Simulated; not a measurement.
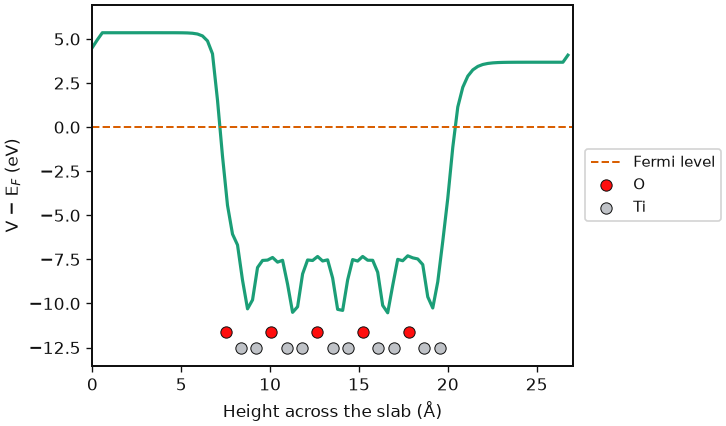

Plane-averaged electrostatic potential energy of an electron across the slab; circles at the bottom mark the heights of the atoms.

System: a (100) slab cut from Ti₂O (P-3m1), ended by Ti above and O below, 15 atoms in the cell.

Method: DFT PBE, scalar-relativistic, plane waves, PAW, no spin polarisation, 18×10×1 k mesh, 420 eV cutoff, Gaussian smearing of 0.1 eV.

Read off the work function of each face.

Answer. The work function is 3.68 eV at the right face and 5.35 eV at the left.

How thick are slab and vacuum?

Answer. The outermost atoms are 12.0 Å apart, which leaves 15.0 Å of vacuum in a cell 27.0 Å high.

The atoms aren't at rest in this cell (largest force 3.3 eV/Å), so the relaxed material can differ.

Run time: the PBE single point behind this (15 atoms in its input) took 96 s (wall time) on 2 threads of Intel Xeon Platinum 8375C (Ice Lake), with a peak memory of 1.6 GiB. The host was shared, and the program was a development build.
